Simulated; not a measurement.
# Li2HN (R3m): from the cell to its phonons, part 2 of 2

The cell of Li2HN (R3m) is at rest. What are its phonons? After the zone centre comes a 3×3×3 q mesh on a 9×9×9 k mesh.

DFT LDA, scalar-relativistic, plane waves, PAW; PAW set soft_1.

So far. Step 2 (Linear response at the zone centre): Before it was imposed, the acoustic sum rule was missed by 8.5e-5 eV/Å² and the charge sum rule by 7.6e-4 e. Small misses are needed for a sound result but don't prove that mesh and cutoff are converged. The lowest optical mode is imaginary, 363.6i cm⁻¹, so the energy falls along it.

### 3. Response at finite wavevector

Stability and thermal properties need the whole zone. Linear response on a 3×3×3 q mesh gives force constants as far as a supercell of that size would, and the tensors from the zone-centre run are typed in so that the long-range dipole term is interpolated apart.

input.yaml

```yaml
crystal:
  lattice:
    - [1.7489187373, 1.0097387038, 2.928737337]
    - [-1.7489187373, 1.0097387038, 2.928737337]
    - [0.0, -2.0194774076, 2.928737337]
  atoms:
    - { symbol: Li, position: [0.2836657186, 0.2836657186, 0.2836657186] }
    - { symbol: Li, position: [0.7455720293, 0.7455720293, 0.7455720293] }
    - { symbol: H, position: [0.0904238039, 0.0904238039, 0.0904238039] }
    - { symbol: "N", position: [0.9733374482, 0.9733374482, 0.9733374482] }
kpoints:
  mp_grid: { grid: [9, 9, 9] }
hamiltonian:
  xc: lda
  pseudopotentials: { kind: paw, paw: { folder: soft_1 }, xc_functional: pbe }
scf:
  occupations: { method: fixed }
output:
  eigenvalues: true
phonons:
  method: dfpt
  qmesh: [3, 3, 3]
  temperatures: { t_max: 1000, t_step: 50 }
  qpath:
    path:
      - [[0.0, 0.0, 0.0], [-0.5, -0.5, -0.5], [-0.5, -0.24591058, -0.75408942]]
      - [[-0.24591058, 0.24591058, -0.5], [0.0, 0.0, -0.5], [0.0, 0.0, 0.0], [0.0, 0.37295529, -0.37295529]]
      - [[-0.37295529, 0.0, -0.62704471], [-0.5, 0.0, -0.5], [0.0, 0.0, 0.0]]
    npoints: 10
  non_analytic_term:
    high_frequency_dielectric_tensor: [[3.5187, 0.0, 0.0], [0.0, 3.5187, 0.0], [0.0, 0.0, 3.8385]]
    born_effective_charges:
      - { species: Li, tensor: [[0.7507, 0.0, 0.0], [0.0, 0.7507, 0.0], [0.0, 0.0, 1.0412]] }
      - { species: Li, tensor: [[0.8714, 0.0, 0.0], [0.0, 0.8714, 0.0], [0.0, 0.0, 1.0262]] }
      - { species: H, tensor: [[0.2517, 0.0, 0.0], [0.0, 0.2517, 0.0], [0.0, 0.0, -0.3418]] }
      - { species: "N", tensor: [[-1.8737, 0.0, 0.0], [0.0, -1.8737, 0.0], [0.0, 0.0, -1.7256]] }
    source: "zone-centre run at this cell"
```

Command:

```
$ dft run input.yaml --threads 4 --pin off --max-ram 10240MiB --backend cpu --events-out ev --progress --plain --runs-dir out
```

Numbers of over 12 decimals in the logs are rounded to 6 here.

The log of the run:

```text
Warning: phonons: the dynamical matrix that this run interpolates holds no multipole term above the dipole-dipole one, and a site of this crystal is no centre of inversion, so its interpolated transverse optical and acoustic branches and sound speeds can stay off near Gamma, and the density of states and the thermodynamics with them. What a run solves at a wave vector of phonons.qpoints, Gamma apart, where the deck admits one, is free of this, and under fd what a larger phonons.supercell samples
[...]
Crystal: 4 atoms, lattice volume = 31.032 Å³
Basis set: ecut = 420 eV, 609 PW (Γ), exchange–correlation on 48×48×48 points (8 copies of the dense FFT grid, shifted against one another)
Bands: 10, of which v1, the nominal top of the filled ones, is band 6 counted from 1 (5 counted from 0)
Symmetry: 6 space group operations
k-points: 85 of 729 (time reversal used)
[...]
SCF iter   1: F=—  HF=-795.333308 eV  |F-HF|=—  |Δ(HF+E_count)|=         —  Δρ=7.27e-2  dr2=2.09e0  ethr=3.10e-3  ⟨swp⟩=3.8  Hψ=4101  notcnv=0  defer=167
[...]
SCF iter   9: F=-794.788038 eV  HF=-794.788038 eV  |F-HF|=9.09e-13  |Δ(HF+E_count)|=  7.28e-12  Δρ=1.04e-7  dr2=1.98e-12  ethr=1.00e-12  ⟨swp⟩=6.1  Hψ=3882  notcnv=0
SCF 1 converged in 9 iterations: F = -794.788038 eV  dr2 = 1.98e-12
[...]
NSCF: frozen V_eff on 85 k-points
[...]
DFPT response loops at q = (0, 0, 0) (fractional): preconditioner auto → none (the input reference at scf.mixing.eps_inf says where Resta's filter doesn't serve); β = 0.50; Broyden in place of MSR1
[...]
SCF converged after 9 iterations
Free energy (F): -794.788038 eV
[...]
Internal energy: -794.788038 eV  (E = F + TS)
E sigma→0 (E₀):  -794.788038 eV
Fermi energy:    3.066248 eV
[...]
--- Band table (eV; the first three rows and the last of 85) ---
[...]
--- Phonons (Γ-DFPT): 8 representative perturbations + reference (Σ response iterations 25) ---
  ASR residual: 8.651e-5 → 0.000e0 eV/Å²; symmetrization residual: 2.819e-7 eV/Å²
  ASR residual per site (eV/Å²): 1.06e-5 4.99e-6 1.35e-5 8.65e-5
[...]
--- Phonons (arbitrary-q DFPT): 6 irreducible q on the 3×3×3 mesh ---
  q = [0.0000, 0.0000, 0.0000] (star 1, of the zone-centre solve; hermiticity 1.36e-8, symmetrization 3.67e-14): -363.59 -363.59 -0.00 -0.00 0.00 371.64 440.06 440.06 478.58 551.82 551.82 3448.55
  q = [0.0000, 0.0000, 0.3333] (star 6, 12 solved perturbations on 405 of 729 k-point pairs; hermiticity 1.86e-8, symmetrization 4.78e-15): -380.09 -368.59 195.94 247.89 304.37 355.61 443.20 467.48 535.95 548.73 599.43 3451.85
  q = [0.0000, 0.3333, 0.3333] (star 6, 8 solved perturbations in 4536 linear systems a pass and spin channel, the states on 729 of 729 k-point pairs; hermiticity 1.57e-8, symmetrization 2.33e-12): -473.85 -295.23 173.04 199.67 309.67 373.82 384.94 420.90 514.77 591.26 688.44 3455.29
[...]
sum rule: each row above includes the acoustic sum rule's correction from the zone centre's row sums; it moved no ω² by more than (1.91 cm⁻¹)²
  mesh force constants: q→R imaginary residual 6.41e-16; ASR residual 8.651e-5 → 0.000e0 eV/Å²; symmetrization residual 7.105e-15 eV/Å²
  interpolated dispersion: 74 rows × 12 modes
  density of states and harmonic sums: on the 21×21×21 q-mesh, interpolated from the force constants of a 3×3×3 supercell (with the dipole–dipole term of supplied tensors)
  largest difference from the sums on the solved wave vectors: F 1.78e-2 eV, S 2.75e-5 and C_V 9.43e-6 eV/K
  zero-point energy: 0.442331 eV/cell   skipped modes (ω ≤ 0): 1785, of them read as no rigid motion or as one in doubt: 1782 (2.000e0 modes/cell left out, lowest -503.41 cm⁻¹)   left out of the sums: 1.67e-1 of the cell's modes: C_V's classical limit lies that fraction below 3 k_B per atom; for a crystal, a wire or a layer, F and S can be off by more, and a phonons.interpolated_qmesh denser along its periods is the remedy for the sampling
```

The job ended after 85 s (4 threads of Intel Xeon Platinum 8375C at 2.90GHz (Ice Lake), shared host; peak memory 1 GiB).

This step gave:

```yaml
sum_rule_residual_before_enforcement: 8.65e-5 eV/Å²
lowest_frequency_on_the_path: -503.8 cm⁻¹
highest_frequency_on_the_path_or_at_a_solved_wavevector: 3461 cm⁻¹
lowest_mode_on_the_q_mesh_acoustic_modes_at_gamma_apart: -473.9 cm⁻¹
```

Frequencies (cm⁻¹) solved at each irreducible wavevector; negative means imaginary. Frequencies by wavevector, by row:

```tsv
q in reciprocal lattice units	star	mode 1	mode 2	mode 3	mode 4	mode 10	mode 11	mode 12
0 0 0	1	-363.6	-363.6	0	0	551.8	551.8	3449
0 0 0.3333	6	-380.1	-368.6	195.9	247.9	548.7	599.4	3452
0 0.3333 0.3333	6	-473.9	-295.2	173	199.7	591.3	688.4	3455
0 0.3333 -0.3333	6	-468	-289.8	213.3	267.3	574.3	660.9	3455
0.3333 0.3333 0.3333	2	-443.7	-443.7	144	144	530	581	3459
0.3333 0.3333 -0.3333	6	-459.4	-400.1	229.2	246.3	577	613.2	3458
```

Interpolated from a 3×3×3 q mesh, with the LO-TO term (at Γ the limit along the path; where Γ stands inside the path, tables give the limit on arrival). The phonon branches at the labelled points (cm⁻¹):

```tsv
point	branch 1	branch 2	branch 3	branch 4	branch 9	branch 10	branch 11	branch 12
Γ	-364	-364	0	0	552	552	658	3452
T	-458	-458	156	156	528	528	544	3461
H2	-483	-326	190	259	511	609	642	3457
jump to H0	-483	-326	190	259	511	609	642	3457
L	-396	-388	220	288	533	549	577	3453
Γ	-364	-280	0	0	535	552	622	3449
S0	-485	-282	216	249	514	581	681	3456
jump to S2	-485	-282	216	249	514	581	681	3456
F	-504	-281	206	220	521	593	718	3457
Γ	-364	-307	0	0	542	552	631	3450
```

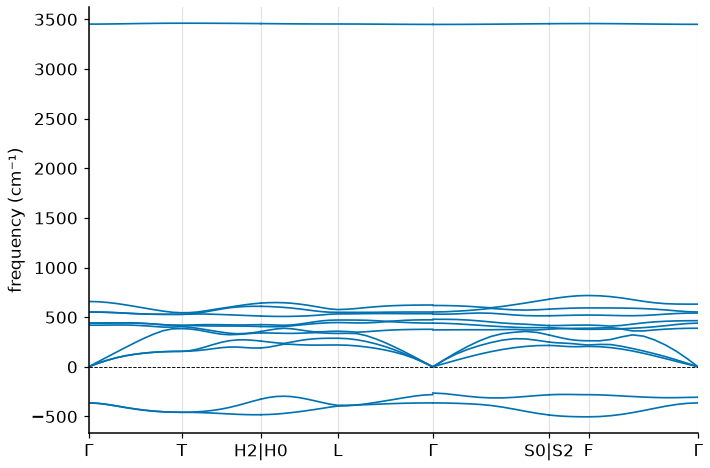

Phonon branches along the path.

The phonon density of states has structure finer than the step of the table below, so its rows give means over 200 cm⁻¹, whole bins alone (the curve runs from -525 to 3475 cm⁻¹). Peaks (cm⁻¹: height): -475.0: 0.0106, 425.0: 0.0288, 575.0: 0.0210.

Tetrahedra on a 21×21×21 mesh, mean over bins of 50 cm-1. Interpolated from a 3×3×3 q mesh. Phonon density of states against wavenumber; means over each step:

```tsv
wavenumber (cm⁻¹)	phonon density of states (1/cm⁻¹/cell)
-400	0.00813
-200	0.00117
0	3.8e-4
200	0.0113
400	0.0194
600	0.0136
800	4.2e-4
1000	0
```

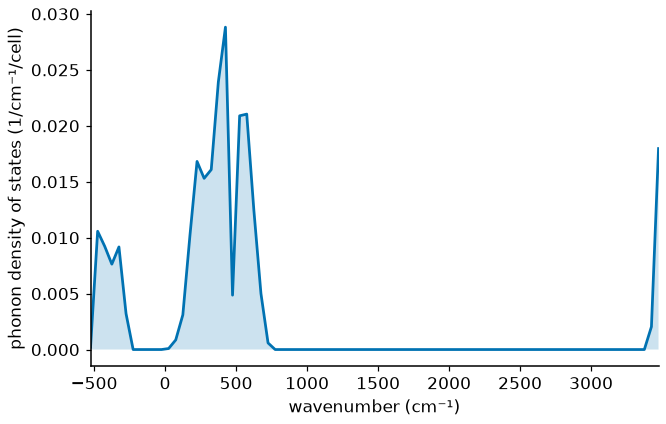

Phonon density of states against wavenumber.

The partial phonon density of states has structure finer than the step of the table below, so its rows give means over 250 cm⁻¹, whole bins alone (the curve runs from -513 to 3575 cm⁻¹). Peaks (cm⁻¹: height): H -461.9: 0.00755, 592.2: 0.00193, 3446.0: 0.0122; Li -333.3: 0.0019, 412.2: 0.0126, 566.5: 0.0157; N 412.2: 0.0123.

Phonopy on the run's constants, 19x19x19 mesh, Gaussian sigma 29.2 cm-1. Interpolated from a 3×3×3 q mesh. Partial phonon density of states against wavenumber; means over each step; values in 1/cm⁻¹/cell:

```tsv
wavenumber (cm⁻¹)	H	Li	N
-250	0.00220	7.7e-4	2.6e-4
0	1.9e-5	2.7e-4	2.9e-4
250	5.6e-4	0.00801	0.00588
500	0.00139	0.0121	0.00484
750	3.8e-4	0.00201	2.4e-4
1000	0	0	0
1250	0	0	0
1500	0	0	0
1750	0	0	0
2000	0	0	0
2250	0	0	0
2500	0	0	0
2750	0	0	0
3000	0	0	0
3250	3.0e-5	0	1.7e-6
```

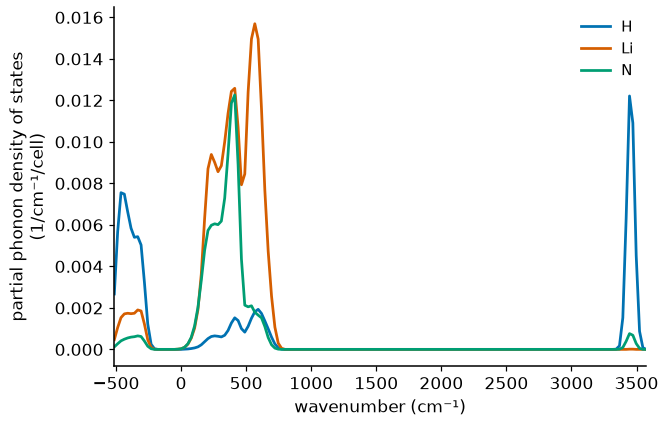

Partial phonon density of states, plotted against wavenumber.

Symmetry leaves 6 wavevectors to solve. The lowest mode among them, the acoustic zeros apart, lies at q = (0, 0.333, 0.333) and is imaginary, 473.9i cm⁻¹, so the energy falls along it. Between them the interpolated path dips to 504i cm⁻¹.

### 4. Another isotope, element H, natural mass 1.008 amu

An isotope changes the mass and not the force constants, so no new electronic calculation is needed; the shifts show which modes move this element.

The same force constants with the mass of H changed from 1.008 to 2.014 u (phonopy, no LO-TO term). Both lists are sorted by frequency; levels can cross, so a row need not hold one and the same mode. Modes under 3 cm⁻¹ are left out. Isotope shifts, by row, the first 40 of 45 rows:

```tsv
q	rank	natural mass (cm⁻¹)	changed mass (cm⁻¹)
0 0 0	1	-363.6	-281.4
0 0 0	2	-363.6	-281.4
0 0 0	6	371.6	368.7
0 0 0	7	440.1	418.8
0 0 0	8	440.1	418.8
0 0 0	9	478.6	476.5
0 0 0	10	551.8	539.2
0 0 0	11	551.8	539.2
0 0 0	12	3449	2512
0 0 0.3333	1	-380.1	-306.8
0 0 0.3333	2	-368.6	-282.1
0 0 0.3333	3	195.9	189.8
0 0 0.3333	4	247.9	240.2
0 0 0.3333	5	304.4	300.5
0 0 0.3333	6	355.6	351.2
0 0 0.3333	7	443.2	439
0 0 0.3333	8	467.5	442.4
0 0 0.3333	9	536	524.4
0 0 0.3333	10	548.7	526.3
0 0 0.3333	11	599.4	585.6
0 0 0.3333	12	3452	2514
0 0.3333 0.3333	1	-473.9	-354.3
0 0.3333 0.3333	2	-295.2	-234.7
0 0.3333 0.3333	3	173	171.4
0 0.3333 0.3333	4	199.7	196
0 0.3333 0.3333	5	309.7	307.7
0 0.3333 0.3333	6	373.8	361.9
0 0.3333 0.3333	7	384.9	381.1
0 0.3333 0.3333	8	420.9	405.5
0 0.3333 0.3333	9	514.8	510.9
0 0.3333 0.3333	10	591.3	570.4
0 0.3333 0.3333	11	688.4	659.1
0 0.3333 0.3333	12	3455	2516
0 0.3333 -0.3333	1	-468	-359.2
0 0.3333 -0.3333	2	-289.8	-225.7
0 0.3333 -0.3333	3	213.3	211
0 0.3333 -0.3333	4	267.3	264.3
0 0.3333 -0.3333	5	347.1	336
0 0.3333 -0.3333	6	371.1	360.3
0 0.3333 -0.3333	7	394.6	386.9
```

A mode of this element alone would shift by -29.26 %. The highest zone-centre frequency without the field goes from 3448.6 to 2512.5 cm⁻¹ (-27.1 %).

### 5. Isotope substitution, element Li, natural mass 6.94 amu

The same for Li, from 6.94 to 6.02 u.

A mode of this element alone would shift by +7.41 %. The highest zone-centre frequency without the field goes from 3448.6 to 3448.7 cm⁻¹ (+0.0 %).

### 6. Another isotope, element N, natural mass 14.007 amu

The same for N, from 14.01 to 15.00 u.

The same force constants with the mass of N changed from 14.007 to 15.000 u (phonopy, no LO-TO term). Both lists are sorted by frequency; levels can cross, so a row need not hold one and the same mode. Modes under 3 cm⁻¹ are left out. Isotope shifts, by row, the first 40 of 45 rows:

```tsv
q	rank	natural mass (cm⁻¹)	changed mass (cm⁻¹)
0 0 0	1	-363.6	-362.1
0 0 0	2	-363.6	-362.1
0 0 0	6	371.6	368.7
0 0 0	7	440.1	434.7
0 0 0	8	440.1	434.7
0 0 0	9	478.6	475
0 0 0	10	551.8	551.3
0 0 0	11	551.8	551.3
0 0 0	12	3449	3442
0 0 0.3333	1	-380.1	-379
0 0 0.3333	2	-368.6	-368.2
0 0 0.3333	3	195.9	192.2
0 0 0.3333	4	247.9	241.9
0 0 0.3333	5	304.4	298.8
0 0 0.3333	6	355.6	353.4
0 0 0.3333	7	443.2	439.4
0 0 0.3333	8	467.5	464.5
0 0 0.3333	9	536	532.3
0 0 0.3333	10	548.7	548.4
0 0 0.3333	11	599.4	596
0 0 0.3333	12	3452	3445
0 0.3333 0.3333	1	-473.9	-473.1
0 0.3333 0.3333	2	-295.2	-294.5
0 0.3333 0.3333	3	173	170.4
0 0.3333 0.3333	4	199.7	198
0 0.3333 0.3333	5	309.7	307.2
0 0.3333 0.3333	6	373.8	364.7
0 0.3333 0.3333	7	384.9	378.6
0 0.3333 0.3333	8	420.9	413.9
0 0.3333 0.3333	9	514.8	513.4
0 0.3333 0.3333	10	591.3	590.8
0 0.3333 0.3333	11	688.4	686
0 0.3333 0.3333	12	3455	3449
0 0.3333 -0.3333	1	-468	-467.3
0 0.3333 -0.3333	2	-289.8	-289
0 0.3333 -0.3333	3	213.3	212.1
0 0.3333 -0.3333	4	267.3	263.9
0 0.3333 -0.3333	5	347.1	342.9
0 0.3333 -0.3333	6	371.1	364.5
0 0.3333 -0.3333	7	394.6	386.4
```

A mode of this element alone would shift by -3.37 %. The highest zone-centre frequency without the field goes from 3448.6 to 3441.7 cm⁻¹ (-0.2 %).

### 7. Summary of results

```yaml
space_group_within_0p01_a: R3m
volume_per_atom: 7.76 Å³
gap_on_the_k_mesh: 2.89 eV
highest_optical_mode_at_the_zone_centre_no_lo_to_term: 3449 cm⁻¹
top_of_the_zone_centre_spectrum_with_the_field: 3452 cm⁻¹
lowest_optical_zone_centre_mode: -364 cm⁻¹
mean_high_frequency_dielectric_constant: 3.63
largest_born_charge_third_of_the_trace: -1.82 e
lowest_mode_on_the_q_mesh_acoustic_modes_at_gamma_apart: -474 cm⁻¹
highest_frequency_on_the_path_or_at_a_solved_wavevector: 3461 cm⁻¹
imaginary_modes_on_the_3x3x3_q_mesh: yes
```

Modes are clearly imaginary (beyond 10i cm⁻¹) at 6 of the 6 irreducible wavevectors, most at q = (0, 0.333, 0.333) (473.9i cm⁻¹), so this structure is not a minimum of the energy. Without the field, the optical modes at Γ span -364 to 3449 cm⁻¹ (negative means imaginary). The highest mode in this list at Γ, 3448.6 cm⁻¹, is mostly motion of H (94 % of the kinetic energy). With the macroscopic field of the longitudinal modes the top of the zone-centre spectrum lies at 3452 cm⁻¹, against 3449 cm⁻¹ without it. Among the real modes, the strongest infrared line is at 440 cm⁻¹. Averaged over orientations, the strongest Raman line at 532 nm and 300 K is at 3449 cm⁻¹, among the modes without the field; their longitudinal partners can be Raman active too. The program warns that the interpolation holds no quadrupole term, so branches close to Γ can be off in this crystal. The PAW files were made for PBE and serve the other functionals too. These are harmonic frequencies at zero temperature: anharmonic shifts, linewidths and thermal expansion are left out.

[Logs are printed without paths, hosts, clocks, repeated set-up lines and the standing remarks that a program may print on its own settings, such as how far it seeks lower states.]

[Hosts, paths, dates, database ids (printed as entryN), source tags and the programs' standing remarks are cut or masked in the printed files.]
